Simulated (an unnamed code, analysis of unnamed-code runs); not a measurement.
# NaS (P6_3/mmc), V_Na hop (4.5 Å): barriers by charge state

One jump of Na in NaS (P6_3/mmc) at several charges. The case: V_Na hop (4.5 Å).

Main program and level: analysis of the unnamed code runs 0.2.0; migration barriers of one hop by charge state from climbing-image bands, PBEsol; no image-charge correction, which largely cancels along a path.

## (1) The structure

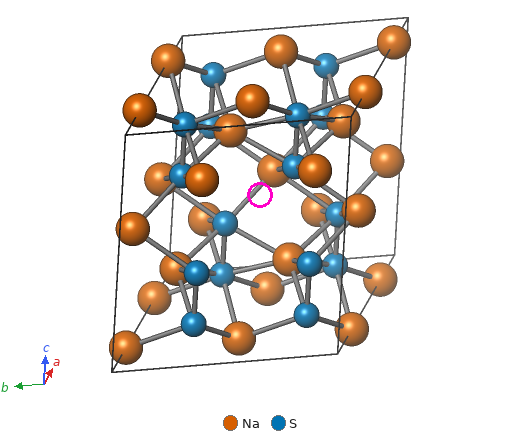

The starting structure, seen from a free direction (sodium orange, sulfur blue). A ring marks the middle of the ideal hop wherever no atom is near it. Some periodic images of atoms are drawn too.

The cell holds 31 atoms: 15 Na and 16 S. Its edges and angles: a = 8.918 Å, b = 8.918 Å, c = 10.065 Å, α = 90.0°, β = 90.0°, γ = 120.0°. It derives from NaS (space group P6_3/mmc). Nearest the centre at fractional (0.750, 0.500, 0.500): S30 at 1.93 Å, S21 at 1.93 Å, Na10 at 2.23 Å, Na27 at 2.83 Å, Na19 at 2.83 Å, S13 at 3.70 Å, S7 at 3.70 Å, S23 at 3.70 Å.

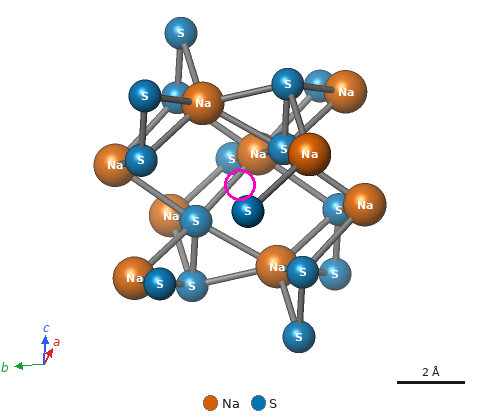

The atoms within 5 Å of the centre. A ring marks the middle of the ideal hop wherever no atom is near it.

Structure file:

```xyz
31
Lattice="8.9176 0.0000 0.0000 -4.4588 7.7229 0.0000 0.0000 0.0000 10.0654" Properties=species:S:1:pos:R:3 pbc="T T T"
Na    0.0000    0.0000    0.0000
Na    0.0000    0.0000    5.0327
Na    0.0000    2.5743    2.5163
Na    2.2294    1.2872    7.5490
S     0.0000    2.5743    6.4674
S     2.2294    1.2872    1.4347
S     2.2294    1.2872    3.5980
S     0.0000    2.5743    8.6307
Na   -2.2294    3.8615    0.0000
Na   -2.2294    3.8615    5.0327
Na   -2.2294    6.4358    2.5163
Na    0.0000    5.1486    7.5490
S    -2.2294    6.4358    6.4674
S     0.0000    5.1486    1.4347
S     0.0000    5.1486    3.5980
S    -2.2294    6.4358    8.6307
Na    4.4588    0.0000    0.0000
Na    4.4588    0.0000    5.0327
Na    4.4588    2.5743    2.5163
Na    6.6882    1.2872    7.5490
S     4.4588    2.5743    6.4674
S     6.6882    1.2872    1.4347
S     6.6882    1.2872    3.5980
S     4.4588    2.5743    8.6307
Na    2.2294    3.8615    0.0000
Na    2.2294    6.4358    2.5163
Na    4.4588    5.1486    7.5490
S     2.2294    6.4358    6.4674
S     4.4588    5.1486    1.4347
S     4.4588    5.1486    3.5980
S     2.2294    6.4358    8.6307
```

The cell's shortest repeat is 8.9 Å.

## (2) The bands

Climbing-image bands with the unnamed code at one point at (¼, ¼, ¼), on 4 threads of Arm Neoverse V2, shared host:

```csv
charge,moment (μB),images,iterations,energies along the band (eV),time
−1,0,5,9,"0.00, 0.28, 0.94, 1.22, 0.94, 0.29, 0.00",4.9 min
0,1,5,11,"0.00, 0.26, 0.88, 1.17, 0.88, 0.25, 0.00",14 min
```

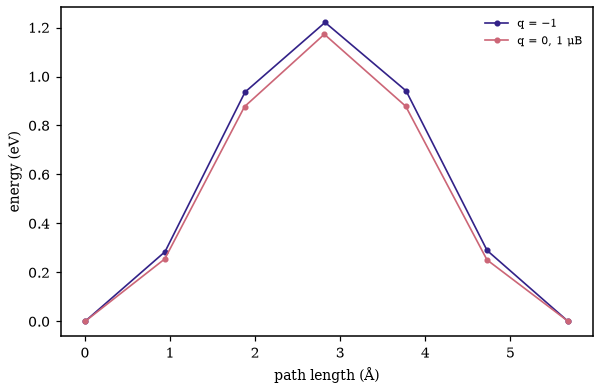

Energy along the path, by charge.

## (3) Barriers and rates

Arrhenius rates with an assumed prefactor of 1e13 per second. Table of hop rate by temperature:

```csv
temperature (K),charge -1 (1/s),"charge +0, moment 1 (1/s)"
200,1.7e-18,2.9e-17
300,3.1e-8,2.0e-7
400,0.00416,0.0169
600,557,1420
800,2.0e5,4.1e5
1000,7.0e6,1.2e7
```

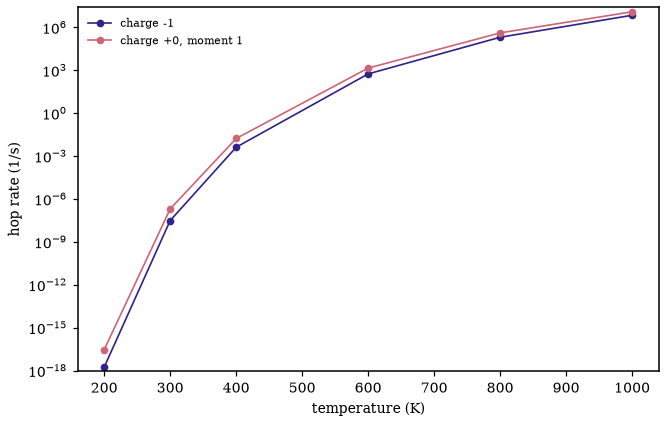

Hop rate, plotted against temperature.

## (4) Results

```
barrier at charge minus 1 : 1.22 eV
barrier at charge 0, 1 μB : 1.17 eV
```

The barrier is lowest at charge 0 (1.17 eV) and highest at −1 (1.22 eV). No image-charge correction is applied. Keep in mind: one k-point off the zone centre stands for the whole zone; periodic copies of the defect are only 8.9 Å apart.

[Logs are printed without paths, hosts, clocks, repeated set-up lines and the standing remarks that a program may print on its own settings, such as how far it seeks lower states.]

[Hosts, paths, dates, database ids (printed as entryN), source tags and the programs' standing remarks are cut or masked in the printed files.]
